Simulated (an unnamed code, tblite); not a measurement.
# The cluster Mn₂O₂−: spin-state energies by level, part 3 of 3

Aim: set other spin states of the cluster Mn₂O₂− against its doublet, on many levels of theory.

unnamed code, Gaussian basis; as each input shows.

## Step 28: Sextet, ωB97M-V/def2-TZVPD

in.yaml

```yaml
crystal:
  periodic: [false, false, false]
  atoms:
    - {symbol: Mn, position_ang: [-0.733892, 0.185361, -1.145379]}
    - {symbol: Mn, position_ang: [0.711742, -0.145830, 0.989074]}
    - {symbol: O, position_ang: [-0.103503, 1.239858, 0.347314]}
    - {symbol: O, position_ang: [0.125653, -1.279388, -0.191009]}
basis:
  gaussian: {orbitals: def2-TZVPD, initial_orbitals: start.molden}
total_charge: -1
magnetization: {spin_polarized: true, initial_magnetization: 5}
hamiltonian: {xc: {name: wB97M-V}}
scf: {omitted_lower_state_checks: [starts]}
output: {orbitals: {seedname: orbitals}}
```

Command:

```
> dft run in.yaml --threads 4 --pin off --events-out ev --progress --plain --max-ram 3916MiB
```

Log, shortened:

```text
Functional definition: wB97M-V
  name "wB97M-V"
  cite "Mardirossian & Head-Gordon, J. Chem. Phys. 144, 214110 (2016) doi:10.1063/1.4952647"
  cite "Becke, J. Chem. Phys. 107, 8554 (1997) doi:10.1063/1.475007"
  cite "Vydrov & Van Voorhis, J. Chem. Phys. 133, 244103 (2010) doi:10.1063/1.3521275"
  # Of w^i u^j: cxij and so on, Table III.
[...]
  gx(w, u) = 1 - cx + cx01*u + cx10*w
[...]
1300 factors; their error is unknown
268 factors; integrals over basis functions are off by at most 3.0e-5 eV
[...]
mean field -66732.62088237 eV, -2452.3785844322 hartree, gradient 6.9e-6 eV, S^2 10.789153; 0 other end points of the search recorded, 0 dependent functions left out
reference -66732.62091988 eV, -2452.3785858107 hartree; 36, 31 occupied and 140, 145 virtual orbitals, 1300 factors
Total energy: -66732.62091988 eV, -2452.3785858107 hartree
Checks for a lower state left out: starts
```

Run time: 68 s. Hardware: 4 threads of Arm Neoverse V2, shared host; peak memory 1.2 GiB.

HOMO -1.89 eV, LUMO 3.41 eV (over both spins); ⟨S²⟩ 10.789 (pure: 8.75). Doubts: spin contamination.

## Step 29: Sextet, HSE06-D4/def2-TZVPD

in.yaml: that of step 28 with these lines changed.

```diff
@@ -11,3 +11,3 @@
 magnetization: {spin_polarized: true, initial_magnetization: 5}
-hamiltonian: {xc: {name: wB97M-V}}
+hamiltonian: {xc: hse06, dispersion: d4}
 scf: {omitted_lower_state_checks: [starts]}
```

Launched as before.

Log, shortened:

```text
Functional definition: HSE06
  name "HSE06"
  cite "Heyd, Scuseria & Ernzerhof, J. Chem. Phys. 118, 8207 (2003) doi:10.1063/1.1564060"
  cite "Krukau, Vydrov, Izmaylov & Scuseria, J. Chem. Phys. 125, 224106 (2006) doi:10.1063/1.2404663"
  cite "Heyd & Scuseria, J. Chem. Phys. 120, 7274 (2004) doi:10.1063/1.1668634"
  cite "Ernzerhof & Perdew, J. Chem. Phys. 109, 3313 (1998) doi:10.1063/1.476928"
[...]
1452 factors; their error is unknown
74 factors; integrals over basis functions are off by at most 2.3e-5 eV
[...]
mean field -66721.15225489 eV, -2451.9571201459 hartree, gradient 5.8e-6 eV, S^2 11.039617; 0 other end points of the search recorded, 0 dependent functions left out
reference -66721.15229374 eV, -2451.9571215735 hartree; 36, 31 occupied and 140, 145 virtual orbitals, 1452 factors
Total energy: -66721.25155325 eV, -2451.9607692932 hartree
Checks for a lower state left out: starts
```

Run time: 16 s. Hardware: 4 threads of Arm Neoverse V2, shared host; peak memory 1 GiB.

From the report: HOMO 0.04 eV, LUMO 2.11 eV (over both spins); ⟨S²⟩ 11.040 (pure: 8.75). Doubts: spin contamination, highest occupied level lies above zero.

## Step 30: Sextet, BLYP-D4/def2-TZVPD

in.yaml: that of step 29 with these lines changed.

```diff
@@ -11,3 +11,3 @@
 magnetization: {spin_polarized: true, initial_magnetization: 5}
-hamiltonian: {xc: hse06, dispersion: d4}
+hamiltonian: {xc: {name: BLYP}, dispersion: d4}
 scf: {omitted_lower_state_checks: [starts]}
```

Same command.

Log, shortened:

```text
Functional definition: BLYP
  name "BLYP"
  cite "Becke, Phys. Rev. A 38, 3098 (1988) doi:10.1103/PhysRevA.38.3098"
  cite "Lee, Yang & Parr, Phys. Rev. B 37, 785 (1988) doi:10.1103/PhysRevB.37.785"
[...]
1276 factors; their error is unknown
[...]
mean field -66741.38744615 eV, -2452.7007497087 hartree, gradient 5.4e-6 eV, S^2 10.481191; 0 other end points of the search recorded, 0 dependent functions left out
reference -66741.38769652 eV, -2452.7007589096 hartree; 36, 31 occupied and 140, 145 virtual orbitals, 1276 factors
Total energy: -66741.66584932 eV, -2452.7109808364 hartree
Checks for a lower state left out: starts
```

Wall time 10 s (4 threads of Arm Neoverse V2, shared host).

HOMO 0.67 eV, LUMO 1.29 eV (over both spins); ⟨S²⟩ 10.481 (pure: 8.75). Doubts: spin contamination, highest occupied level lies above zero.

## Step 31: Sextet, B3LYP-D4/def2-TZVPD

in.yaml: that of step 30 with these lines changed.

```diff
@@ -11,3 +11,3 @@
 magnetization: {spin_polarized: true, initial_magnetization: 5}
-hamiltonian: {xc: {name: BLYP}, dispersion: d4}
+hamiltonian: {xc: {name: B3LYP}, dispersion: d4}
 scf: {omitted_lower_state_checks: [starts]}
```

Same command.

Log, shortened:

```text
Functional definition: B3LYP
  name "B3LYP"
  cite "Stephens, Devlin, Chabalowski & Frisch, J. Phys. Chem. 98, 11623 (1994) doi:10.1021/j100096a001"
  cite "Becke, Phys. Rev. A 38, 3098 (1988) doi:10.1103/PhysRevA.38.3098"
  cite "Lee, Yang & Parr, Phys. Rev. B 37, 785 (1988) doi:10.1103/PhysRevB.37.785"
  cite "Vosko, Wilk & Nusair, Can. J. Phys. 58, 1200 (1980) doi:10.1139/p80-159"
[...]
1406 factors; their error is unknown
[...]
mean field -66739.43444889 eV, -2452.6289783833 hartree, gradient 9.9e-6 eV, S^2 10.846399; 0 other end points of the search recorded, 0 dependent functions left out
reference -66739.43463919 eV, -2452.6289853766 hartree; 36, 31 occupied and 140, 145 virtual orbitals, 1406 factors
Total energy: -66739.64505889 eV, -2452.6367181580 hartree
Checks for a lower state left out: starts
```

Run time: 15 s. Hardware: 4 threads of Arm Neoverse V2, shared host; peak memory 0.97 GiB.

Report: HOMO -0.10 eV, LUMO 1.99 eV (over both spins); ⟨S²⟩ 10.846 (pure: 8.75). Doubts: spin contamination.

## Step 32: Sextet, HF/STO-3G

in.yaml: that of step 31 with these lines changed.

```diff
@@ -8,6 +8,6 @@
 basis:
-  gaussian: {orbitals: def2-TZVPD, initial_orbitals: start.molden}
+  gaussian: {orbitals: STO-3G}
 total_charge: -1
 magnetization: {spin_polarized: true, initial_magnetization: 5}
-hamiltonian: {xc: {name: B3LYP}, dispersion: d4}
+hamiltonian: {xc: hf}
 scf: {omitted_lower_state_checks: [starts]}
```

The command is unchanged.

Log, shortened:

```text
Functional definition: HF
  name "HF"
  cite "Fock, Z. Phys. 61, 126 (1930) doi:10.1007/BF01340294"
  parent pbe
[...]
646 factors; integrals over basis functions are off by at most 6.2e-4 eV
[...]
a density is far from that of the atoms, so the factors are made again for it
709 factors; integrals over basis functions are off by at most 3.4e-5 eV
[...]
mean field -65929.94527692 eV, -2422.8808000050 hartree, gradient 6.0e-6 eV, S^2 10.617245; 0 other end points of the search recorded, 0 dependent functions left out
reference -65929.94527692 eV, -2422.8808000050 hartree; 36, 31 occupied and 10, 15 virtual orbitals, 709 factors
Total energy: -65929.94527692 eV, -2422.8808000050 hartree
Checks for a lower state left out: starts
```

Run time: 1.8 s. Hardware: 4 threads of Arm Neoverse V2, shared host.

From the report: HOMO 2.00 eV, LUMO 10.63 eV (over both spins); ⟨S²⟩ 10.617 (pure: 8.75). Doubts: spin contamination, highest occupied level lies above zero.

## Step 33: Sextet, CCSD(T)/def2-SVPD

in.yaml: that of step 32 with these lines changed.

```diff
@@ -8,7 +8,7 @@
 basis:
-  gaussian: {orbitals: STO-3G}
+  gaussian: {orbitals: def2-SVPD, initial_orbitals: start.molden}
 total_charge: -1
 magnetization: {spin_polarized: true, initial_magnetization: 5}
-hamiltonian: {xc: hf}
-scf: {omitted_lower_state_checks: [starts]}
+correlation: {method: ccsd_t}
+scf: {omitted_lower_state_checks: [starts, cluster_reference]}
 output: {orbitals: {seedname: orbitals}}
```

Launched as before.

Log, shortened:

```text
Functional definition: HF
  name "HF"
  cite "Fock, Z. Phys. 61, 126 (1930) doi:10.1007/BF01340294"
  parent pbe
[...]
1182 factors; integrals over basis functions are off by at most 3.0e-4 eV
[...]
mean field -66638.27850343 eV, -2448.9115659536 hartree, gradient 4.3e-9 eV, S^2 11.699641; 0 other end points of the search recorded, 0 dependent functions left out
[...]
second order -26.03231566 eV of doubles, -0.00000000 eV of singles
cycle   1  -24.67497208 eV  change     1.4e0 eV  update   2.8e-1
[...]
cycle  34  -26.96920386 eV  change    1.5e-5 eV  update   7.2e-6
perturbative correction -1.75194250 eV, -0.0643826995 hartree
WARN: the results are in doubt because among natural orbitals the method converges to other amplitudes
Total energy: -66666.99964979 eV, -2449.9670486145 hartree
In doubt: among natural orbitals the method converges to other amplitudes
Checks for a lower state left out: starts, cluster_reference
```

Wall time 1.7 min (4 threads of Arm Neoverse V2, shared host); peak memory 1.6 GiB.

From the report: Hartree-Fock HOMO -2.14 eV, LUMO 4.54 eV (over both spins); ⟨S²⟩ 11.700 (pure: 8.75); T1 0.048. Doubts: state flagged by the program, spin contamination.

## Step 34: Sextet, MP2/def2-TZVPD

in.yaml: that of step 33 with these lines changed.

```diff
@@ -8,7 +8,7 @@
 basis:
-  gaussian: {orbitals: def2-SVPD, initial_orbitals: start.molden}
+  gaussian: {orbitals: def2-TZVPD, initial_orbitals: start.molden}
 total_charge: -1
 magnetization: {spin_polarized: true, initial_magnetization: 5}
-correlation: {method: ccsd_t}
-scf: {omitted_lower_state_checks: [starts, cluster_reference]}
+correlation: {method: mp2}
+scf: {omitted_lower_state_checks: [starts]}
 output: {orbitals: {seedname: orbitals}}
```

Launched as before.

Log, shortened:

```text
Functional definition: HF
  name "HF"
  cite "Fock, Z. Phys. 61, 126 (1930) doi:10.1007/BF01340294"
  parent pbe
[...]
1362 factors; integrals over basis functions are off by at most 4.4e-4 eV
[...]
mean field -66651.11624618 eV, -2449.3833442979 hartree, gradient 2.6e-6 eV, S^2 11.682628; 0 other end points of the search recorded, 0 dependent functions left out
12 core orbitals not correlated: weight in the atoms' cores, before any rotation towards them, 1.000 or more for the frozen orbitals, at most 0.000 for the correlated occupied ones
reference -66651.11624618 eV, -2449.3833442979 hartree; 24, 19 occupied and 140, 145 virtual orbitals, 1362 factors
second order -35.30801678 eV of doubles, -0.00000000 eV of singles
Total energy: -66686.42426296 eV, -2450.6808899818 hartree
Checks for a lower state left out: starts
```

Wall time 10 s (4 threads of Arm Neoverse V2, shared host); peak memory 0.67 GiB.

Hartree-Fock HOMO -2.15 eV, LUMO 4.28 eV (over both spins); ⟨S²⟩ 11.683 (pure: 8.75). Doubts: spin contamination.

## Step 35: Sextet, RPA/def2-TZVPD

in.yaml: that of step 34 with these lines changed.

```diff
@@ -11,4 +11,4 @@
 magnetization: {spin_polarized: true, initial_magnetization: 5}
-correlation: {method: mp2}
+hamiltonian: {xc: pbe}
+correlation: {method: rpa}
 scf: {omitted_lower_state_checks: [starts]}
-output: {orbitals: {seedname: orbitals}}
```

Same command.

Log, shortened:

```text
Functional definition: PBE
  name "PBE"
  cite "Perdew, Burke & Ernzerhof, Phys. Rev. Lett. 77, 3865 (1996) doi:10.1103/PhysRevLett.77.3865"
  parent pbe
[...]
1362 factors; integrals over basis functions are off by at most 4.4e-4 eV
[...]
mean field -66722.14483658 eV, -2451.9935968501 hartree, gradient 3.9e-6 eV, S^2 10.571070; 0 other end points of the search recorded, 0 dependent functions left out
12 core orbitals not correlated: weight in the atoms' cores, before any rotation towards them, 1.000 or more for the frozen orbitals, at most 0.000 for the correlated occupied ones
reference -66643.03819182 eV, -2449.0864812758 hartree; 24, 19 occupied and 140, 145 virtual orbitals, 1362 factors
Total energy: -66701.46528752 eV, -2451.2336374392 hartree
Checks for a lower state left out: starts
```

Run time: 9 s. Hardware: 4 threads of Arm Neoverse V2, shared host.

From the report: ⟨S²⟩ 10.571 (pure: 8.75). Doubts: spin contamination.

## Step 36: Fields of the sextet

Orbitals, density, ELF and potential are computed afterwards from the orbital file.

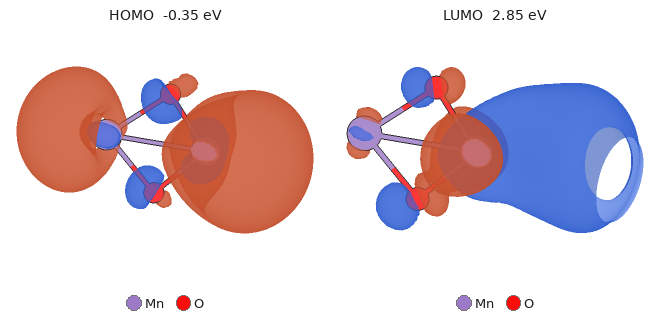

Frontier orbitals at PBE0-D4/def2-TZVPD (alpha spin); each surface holds 70 % of the orbital's density, blue and red mark the sign. The LUMO is diffuse and is cut off by the edge of the grid.

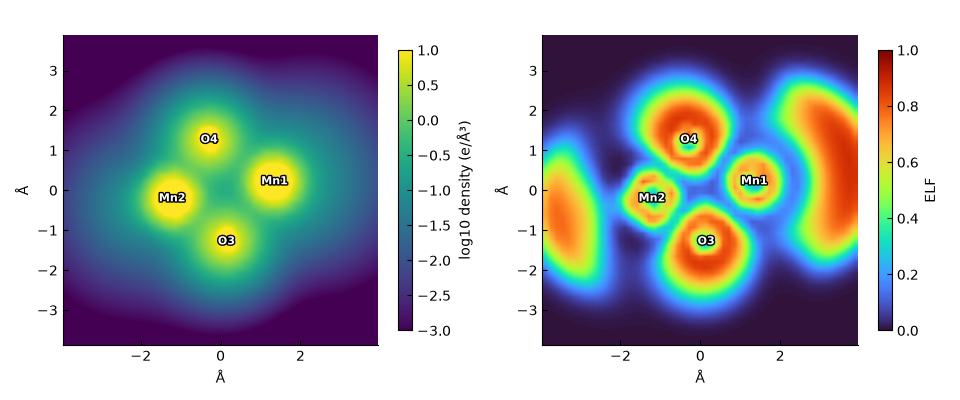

Density (left) and ELF (right) in a plane through or near 4 of the atoms.

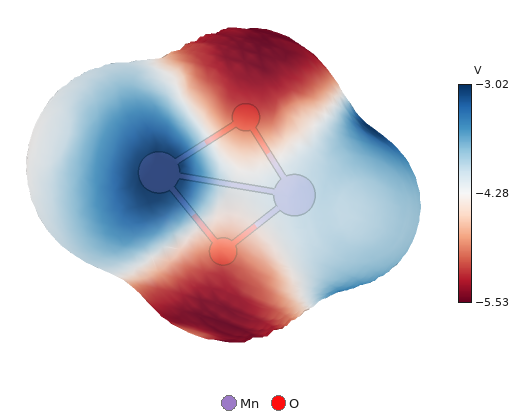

Electrostatic potential on the surface of density 0.002 e/bohr³; red is low, blue high. It runs from -5.53 V near O3 to -3.02 V near Mn1.

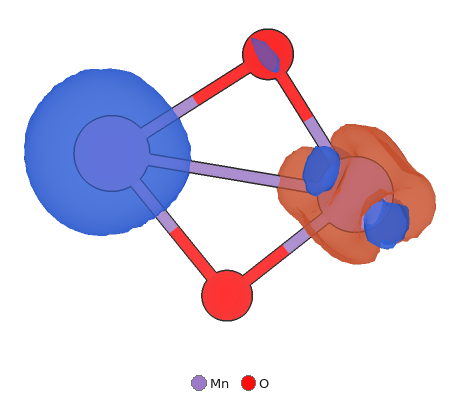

Spin density at ±0.3 e/Å³ (alpha excess blue, beta excess red).

## Step 37: Sextet less doublet

The doublet's energies are those of its earlier runs, whose logs aren't repeated here.

```csv
level,sextet less doublet (kcal/mol),time
GFN2-xTB,+21.0,–
HF/STO-3G†,-151.1,4.9 s
HF/def2-TZVPD†,+76.3,
LDA/def2-TZVPD†,+18.9,6.6 s
PBE-D4/def2-TZVPD†,+19.3,13 s
BLYP-D4/def2-TZVPD†,+15.8,15 s
r2SCAN-D4/def2-TZVPD†,+24.5,35 s
B3LYP-D4/def2-TZVPD†,+28.0,22 s
PBE0-D4/def2-TZVPD†,+34.7,24 s
HSE06-D4/def2-TZVPD†,+34.9,22 s
ωB97M-V/def2-TZVPD†,+34.9,89 s
RPA/def2-TZVPD†,+25.5,16 s
MP2/def2-TZVPD†,+60.6,14 s
```

Times add the two runs. † marks a level with a doubtful state (flagged, unstable, out of aufbau order, or strongly spin-contaminated); such levels are left out of the summary. Tight binding without a spin term can't rank spin states.

## Step 38: Results

The summary covers parts 1 to 3.

| quantity | value |
| --- | --- |
| quartet less doublet | no functional free of doubt |
| sextet less doublet | no functional free of doubt |

At every functional the quartet or the doublet is doubtful (⟨S²⟩ up to 7.22 against 3.75: these determinants mix in higher spin), so no splitting is quoted. At every functional the sextet or the doublet is doubtful (⟨S²⟩ up to 11.04 against 8.75: these determinants mix in higher spin), so no splitting is quoted. These are electronic energies, without zero-point motion, entropy or surroundings.

The anion's highest level is positive in at least one run, so there the basis alone may hold the extra electron.
